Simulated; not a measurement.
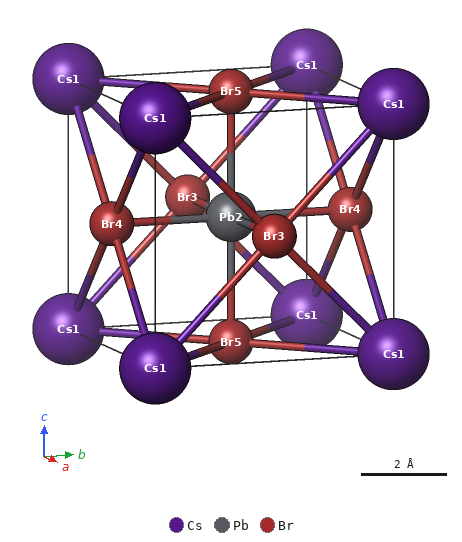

Figure 1. The structure as given in the input (ball-and-stick view of the cell of the calculation, seen slightly off an axis; atoms are numbered from 1 in the order of the input).

**Geometry relaxation, with input and output: CsPbBr$_{3}$**

- system: CsPbBr$_{3}$ (Pm-3m, 5 atoms in the cell)
- method: DFT PBE, scalar-relativistic, plane waves, PAW, no spin polarisation

The structure derives from an entry of the Crystallography Open Database. It belongs to a series of runs on one base structure; here: cell and atoms relaxed tightly for response. Figures and captions count atoms from 1; the log counts them from 0 in places.

Input file
```yaml
crystal:
  lattice:
    - [6.0027196163, 0.0, 0.0]
    - [0.0, 6.0027196163, 0.0]
    - [0.0, 0.0, 6.0027196163]
  atoms:
    - { symbol: Cs, position: [0.0, 0.0, 0.0] }
    - { symbol: Pb, position: [0.5, 0.5, 0.5] }
    - { symbol: Br, position: [0.0, 0.5, 0.5] }
    - { symbol: Br, position: [0.5, 0.0, 0.5] }
    - { symbol: Br, position: [0.5, 0.5, 0.0] }
basis:
  ecutwfc: 420
kpoints:
  mp_grid: { grid: [6, 6, 6] }
hamiltonian:
  xc: pbe
scf:
  occupations: { method: fixed }
output:
  forces: true
  stress: true
  eigenvalues: true
relax:
  adjacent_minimum: "off"
  f_tol: 0.001
  max_steps: 60
  cell: { stress_tol: 0.01 }
```

Machine: 2 threads of Intel Xeon (Granite Rapids), 192 GiB of memory available, shared host.

Launch command:
```bash
dft run input.yaml --threads 2 --pin off --max-ram 6144MiB --backend cpu --events-out ev --progress --plain --runs-dir out
```

What the program printed
```
Engine: dft, x86_64-unknown-linux-gnu
Pseudopotentials: kind: paw
Pseudopotential: Cs, paw, valence charge 9, recommended cutoff 420 eV (normal), Cs.paw
Pseudopotential: Pb, paw, valence charge 14, recommended cutoff 420 eV (normal), Pb.paw
Pseudopotential: Br, paw, valence charge 7, recommended cutoff 420 eV (normal), Br.paw
Functional definition: PBE
  parameter kappa = 0.804
  parameter beta = 0.06672455060314922
  exchange = pbe_x(kappa = kappa, mu = beta*pi^2/3)
  correlation = pbe_c(beta = beta)
Crystal: 5 atoms, lattice volume = 216.294 Å³
Basis set: ecut = 420 eV, 4169 PW (Γ), exchange–correlation on 90×90×90 points (8 copies of the dense FFT grid, shifted against one another)
Bands: 27, of which v1, the nominal top of the filled ones, is band 22 counted from 1 (21 counted from 0)
Symmetry: 48 space group operations
Space group: Pm-3m (ITA 221), of the structure as read, at distance tolerance 6.0e-5 Å
k-points: 20 of 216
Non-local potential: Cs, projectors of the file, l = 0: 3, l = 1: 2, l = 2: 2, l = 3: 2
Non-local potential: Pb, projectors of the file, l = 0: 2, l = 1: 2, l = 2: 2, l = 3: 2
Non-local potential: Br, projectors of the file, l = 0: 2, l = 1: 2, l = 2: 2
PAW form: soft (Blöchl's): semilocal exchange-correlation on the pseudo side does not see the compensation charge
PAW one-centre angular grid: Cs, 194 points (default); XC on 64 Gauss nodes
PAW one-centre angular grid: Pb, 590 points (default); XC on 64 Gauss nodes
PAW one-centre angular grid: Br, 110 points (default); XC on 64 Gauss nodes
Initial density: superposition of atomic densities (neutral atoms: chi_scale 0, normalization atom), corrected by the library's trained network
Initial wavefunctions: pseudopotential atomic-orbital guess
Functional: x = pbe(κ = 0.804, μ = 0.2195149727645171), c = pbe(β = 0.06672455060314922)
SCF iter   1: F=—  HF=-25933.275946 eV  |F-HF|=—  |Δ(HF+E_count)|=         —  Δρ=4.88e-4  dr2=4.88e-4  ethr=1.77e-3  ⟨swp⟩=5.2  Hψ=2258  notcnv=0  defer=45
preconditioner: auto → Resta (q_TF=auto, 2.092 Å⁻¹)  ε∞=2.7  [insulator: Δε(μ)=1.788 eV  Ē_g=12.631 eV  n_scr=26 (ndim 8)  ℏωp=16.4 eV  f_vac=0.067  ε∞_Penn≈2.7]
SCF iter   2: F=—  HF=-25933.275765 eV  |F-HF|=—  |Δ(HF+E_count)|=   1.81e-4  Δρ=1.86e-4  dr2=9.31e-5  ethr=1.11e-6  ⟨swp⟩=3.1  Hψ=1571  notcnv=0  defer=56
SCF iter   3: F=—  HF=-25933.275836 eV  |F-HF|=—  |Δ(HF+E_count)|=   7.05e-5  Δρ=8.98e-5  dr2=2.13e-5  ethr=2.12e-7  ⟨swp⟩=2.0  Hψ=950  notcnv=0  defer=56
SCF iter   4: F=—  HF=-25933.275889 eV  |F-HF|=—  |Δ(HF+E_count)|=   5.30e-5  Δρ=2.69e-5  dr2=2.83e-6  ethr=4.84e-8  ⟨swp⟩=2.0  Hψ=789  notcnv=0  defer=59
SCF iter   5: F=—  HF=-25933.275894 eV  |F-HF|=—  |Δ(HF+E_count)|=   4.88e-6  Δρ=6.29e-6  dr2=1.06e-7  ethr=6.43e-9  ⟨swp⟩=2.0  Hψ=825  notcnv=0  defer=59
SCF iter   6: F=-25933.275894 eV  HF=-25933.275894 eV  |F-HF|=4.89e-9  |Δ(HF+E_count)|=   1.92e-7  Δρ=7.23e-7  dr2=1.55e-9  ethr=2.27e-10  ⟨swp⟩=13.8  Hψ=3389  notcnv=0
SCF 1 converged in 6 iterations: F = -25933.275894 eV  dr2 = 1.55e-9
  greatest PAW one-centre occupation: 0.982 electrons in one spin orbital (limit 2), on the Pb atom at site 1 (counted from 0), in its partial waves of l = 2
relax step   1: F+E_penalty+E_count = -25933.27589372 eV  Δ(F+E_penalty+E_count) = +0.000e0 eV  max|allowed force component| = 1.778e-28 eV/Å  Δτ_max = 0.0000 Å  P = +0.001 GPa  Ω = 216.294 Å³  (6 SCF iters, dr2 threshold 1.00e-7 eV, accepted)
Initial density: handed on by an earlier stage of this run
Initial wavefunctions: pseudopotential atomic-orbital guess (no wavefunctions were taken with the density)
iter 1 solved again at ethr=1.99e-7 eV; its pass at ethr=3.10e-3 eV (dr2=8.76e-5 eV) is discarded
SCF iter   1: F=—  HF=-25933.275931 eV  |F-HF|=—  |Δ(HF+E_count)|=         —  Δρ=8.88e-7  dr2=2.04e-9  ethr=1.99e-7  ⟨swp⟩=3.8  Hψ=3974  notcnv=0  defer=56
eigensolver tolerance schedule: the retry pair's looser diagonalisation over-reported the residual by 43020.08 of it (diagonalisation noise at an unbounded share of the residual, at the tolerance the schedule requests for it); recorded, not acted on — ethr = c·dr2/N_el stays at c = 1.0e-1
preconditioner: auto → Resta (q_TF=auto, 2.092 Å⁻¹)  ε∞=2.7  [insulator: Δε(μ)=1.781 eV  Ē_g=12.626 eV  n_scr=26 (ndim 8)  ℏωp=16.4 eV  f_vac=0.067  ε∞_Penn≈2.7]
SCF iter   2: F=—  HF=-25933.275894 eV  |F-HF|=—  |Δ(HF+E_count)|=   3.77e-5  Δρ=5.44e-7  dr2=7.39e-10  ethr=4.63e-12  ⟨swp⟩=4.0  Hψ=1777  notcnv=0  defer=55
SCF iter   3: F=—  HF=-25933.275894 eV  |F-HF|=—  |Δ(HF+E_count)|=   1.71e-9  Δρ=3.02e-7  dr2=2.45e-10  ethr=1.68e-12  ⟨swp⟩=2.2  Hψ=765  notcnv=0  defer=55
SCF iter   4: F=—  HF=-25933.275894 eV  |F-HF|=—  |Δ(HF+E_count)|=  9.57e-10  Δρ=9.14e-8  dr2=2.98e-11  ethr=1.00e-12  ⟨swp⟩=2.0  Hψ=747  notcnv=0  defer=55
SCF iter   5: F=—  HF=-25933.275894 eV  |F-HF|=—  |Δ(HF+E_count)|=  1.16e-10  Δρ=3.48e-8  dr2=2.40e-12  ethr=1.00e-12  ⟨swp⟩=1.8  Hψ=565  notcnv=0  defer=55
SCF iter   6: F=-25933.275894 eV  HF=-25933.275894 eV  |F-HF|=7.28e-12  |Δ(HF+E_count)|=  1.46e-11  Δρ=1.41e-8  dr2=3.39e-13  ethr=1.00e-12  ⟨swp⟩=14.1  Hψ=3609  notcnv=0
SCF 2 converged in 6 iterations: F = -25933.275894 eV  dr2 = 3.39e-13
relax step   2: F+E_penalty+E_count = -25933.27589373 eV  Δ(F+E_penalty+E_count) = -9.459e-10 eV  max|allowed force component| = 2.321e-28 eV/Å  Δτ_max = 0.0000 Å  P = +0.001 GPa  Ω = 216.294 Å³  stress off target by 8.57e-4 GPa  SCF on the basis re-selected at this cell (its energy is not comparable with the rows above)  (6 SCF iters)
```

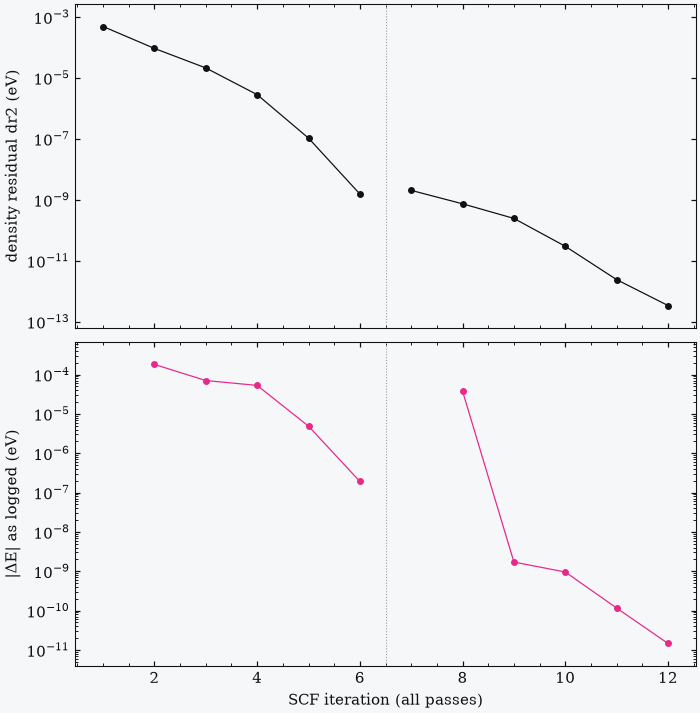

Figure 2. Convergence of the self-consistent field: density residual dr2 and size of the energy change against the SCF iteration. The dotted lines part the SCF passes of the relaxation: geometry steps, rejected trials and re-solves on a re-selected basis. The passes take 6 and 6 iterations.

```
basis re-selected at this cell: Δ(F+E_penalty+E_count) = -9.459e-10 eV, ΔP = -0.000 GPa vs the last step (what re-selecting the basis moved, of the pressure what is left beyond the Pulay correction that the steps carried, after the strain that the cell walked since its last selection, with what the two solves' SCF thresholds leave and, on support functions, any second-order correction that the steps lacked; it is no measure of the basis error at this ecutwfc). This SCF's stress stands 8.57e-4 GPa from its target on what of the cell is left free (relax.cell.stress_tol is 1.00e-2 GPa) and its largest allowed force component is 2.32e-28 eV/Å (relax.f_tol is 1.00e-3 eV/Å): within both
SCF converged after 6 iterations
Free energy (F): -25933.275894 eV
Harris-Foulkes:  -25933.275894 eV  (|F-HF|=7.28e-12)
Internal energy: -25933.275894 eV  (E = F + TS)
E sigma→0 (E₀):  -25933.275894 eV
Fermi energy:    2.925364 eV
--- Per-component energies (eV) ---
  E_band       = -264.224404
  E_kinetic    = 827.407016
  E_local      = -2733.985450  (includes V_loc(G=0)·N_el)
  E_nonlocal   = 590.763656
  E_hartree    = 1003.091154
  E_xc         = -1188.701118
  E_vxc        = -569.305711  (∫ρ·V_xc dr)
  E_paw        = -22209.355736  (= ΣΔE_a)
  E_vpaw       = -385.286296  (= ΣTr[D̂ρ^β])
  E_aug_tail   = 0.000044  (compensation charges beyond the density's cutoff)
  E_ewald      = -2222.495460
  E_smearing   = -0.000000  (= −TS)
  E_closure    = 0.000000  (closes the sum)
  Σ components = -25933.275894   (vs F -25933.275894, Δ=0.00e0)
--- Forces (eV/Å), atoms counted from 1 ---
  atom   1  Cs    -0.00000000     0.00000000    -0.00000000
  atom   2  Pb     0.00000000    -0.00000000     0.00000000
  atom   3  Br     0.00000000    -0.00000000    -0.00000000
  atom   4  Br     0.00000000    -0.00000000     0.00000000
  atom   5  Br     0.00000000    -0.00000000     0.00000000
  max |Σ_I F_I| component: 3.12e-28 eV/Å
--- Stress (GPa, compression-positive) ---
        0.000857      -0.000000       0.000000
       -0.000000       0.000857       0.000000
        0.000000       0.000000       0.000857
  P = ⅓ Tr σ = 0.0009 GPa (0.009 kbar)
--- Band table (eV; the first three rows and the last of 20) ---
  k-point 0: bands = ["-18.2857", "-13.7170", "-13.7170", "-13.6091", "-13.6091", "-13.6091", "-11.3530", "-10.7862", "-10.7862", "-5.0693", "-5.0693", "-5.0693", "-3.8845", "-0.8373", "-0.8373", "-0.8373", "1.1909", "1.1909", "1.1909", "1.2798", "1.2798", "1.2798", "6.2188", "7.4208", "7.4208", "8.1530", "8.1530"]
  k-point 1: bands = ["-18.2855", "-13.7170", "-13.7064", "-13.6093", "-13.6093", "-13.6091", "-11.3273", "-10.8306", "-10.7858", "-5.0679", "-5.0672", "-5.0672", "-4.0778", "-0.8161", "-0.8161", "-0.4081", "1.1626", "1.1626", "1.1631", "1.2539", "1.2539", "1.2622", "6.4646", "7.5582", "7.6113", "7.9859", "8.2275"]
  k-point 2: bands = ["-18.2852", "-13.7170", "-13.6850", "-13.6096", "-13.6096", "-13.6091", "-11.2538", "-10.9420", "-10.7852", "-5.0651", "-5.0630", "-5.0630", "-4.3781", "-0.7715", "-0.7715", "0.3565", "1.0940", "1.0940", "1.1093", "1.2134", "1.2134", "1.3873", "6.4024", "7.1650", "7.9576", "8.0586", "8.2499"]
  k-point 19: bands = ["-18.2839", "-13.6500", "-13.6500", "-13.6105", "-13.6105", "-13.6105", "-11.0304", "-11.0304", "-11.0304", "-5.5423", "-5.0945", "-5.0945", "-5.0945", "0.5369", "0.5369", "0.5369", "1.0215", "1.0215", "1.6199", "1.6199", "1.6199", "2.9254", "4.7063", "4.7063", "4.7063", "7.7131", "8.3970"]
--- Relaxed structure (1 steps of the walk, 1 accepted, 1 SCFs on fresh bases) ---
  F+E_penalty+E_count = -25933.27589373 eV   max|allowed force component| = 2.321e-28 eV/Å   (the final SCF, on the basis selected at the relaxed cell)
  cell:  # Å, volume = 216.2939 Å³
    - [6.0027196163, 0.0, 0.0]
    - [0.0, 6.0027196163, 0.0]
    - [0.0, 0.0, 6.0027196163]
  atoms:
    - { symbol: Cs, position: [0.0, 0.0, 0.0] }
    - { symbol: Pb, position: [0.5, 0.5, 0.5] }
    - { symbol: Br, position: [0.0, 0.5, 0.5] }
    - { symbol: Br, position: [0.5, 0.0, 0.5] }
    - { symbol: Br, position: [0.5, 0.5, 0.0] }
```

Trajectory as extended XYZ (Å, eV, eV/Å), 2 frames, from step=1 to step=2
```
5
Lattice="6.0027 0.0000 0.0000 0.0000 6.0027 0.0000 0.0000 0.0000 6.0027" Properties=species:S:1:pos:R:3:forces:R:3 step=1 energy=-25933.27589 pressure_GPa=0.00
Cs    0.0000    0.0000    0.0000    0.0000   0.0000   0.0000
Pb    3.0014    3.0014    3.0014    0.0000   0.0000   0.0000
Br    0.0000    3.0014    3.0014    0.0000   0.0000   0.0000
Br    3.0014    0.0000    3.0014    0.0000   0.0000   0.0000
Br    3.0014    3.0014    0.0000    0.0000   0.0000   0.0000
5
Lattice="6.0027 0.0000 0.0000 0.0000 6.0027 0.0000 0.0000 0.0000 6.0027" Properties=species:S:1:pos:R:3:forces:R:3 step=2 energy=-25933.27589 pressure_GPa=0.00
Cs    0.0000    0.0000    0.0000    0.0000   0.0000   0.0000
Pb    3.0014    3.0014    3.0014    0.0000   0.0000   0.0000
Br    0.0000    3.0014    3.0014    0.0000   0.0000   0.0000
Br    3.0014    0.0000    3.0014    0.0000   0.0000   0.0000
Br    3.0014    3.0014    0.0000    0.0000   0.0000   0.0000
```

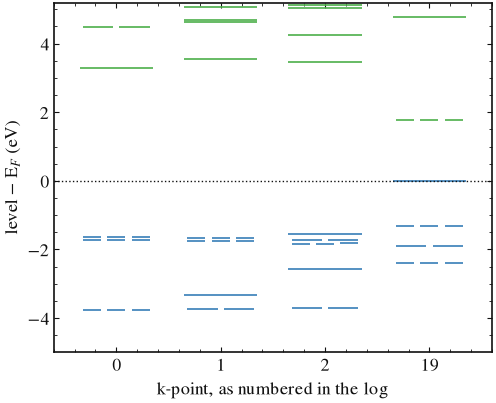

Figure 3. Kohn–Sham levels near the Fermi level (dotted) at the few k-points that the log prints; levels within 0.02 eV of each other stand side by side. Among these points the highest filled and lowest empty levels are 1.78 eV apart, which is the gap on the mesh.

Summary

```json
{"quantity": "outcome", "value": "converged"}
{"quantity": "space group (tolerance 0.01 Å)", "value": "Pm-3m (221)"}
{"quantity": "electrons treated", "value": "44"}
{"quantity": "free energy", "value": "−25933.2759 eV"}
{"quantity": "Fermi energy", "value": "2.925 eV"}
{"quantity": "gap on the k-point mesh", "value": "1.78 eV"}
{"quantity": "pressure", "value": "0.00 GPa"}
{"quantity": "final volume", "value": "216.29 Å³"}
{"quantity": "largest force (length of the vector) at the end", "value": "under 0.001 eV/Å"}
{"quantity": "final cell", "value": "a = 6.003 Å, b = 6.003 Å, c = 6.003 Å, α = 90.00°, β = 90.00°, γ = 90.00°"}
{"quantity": "wall time", "value": "4.7 s (CPU time 8.9 s)"}
{"quantity": "peak memory", "value": "0.57 GiB"}
```

Remarks

Spin–orbit coupling is left out, which matters for Pb.
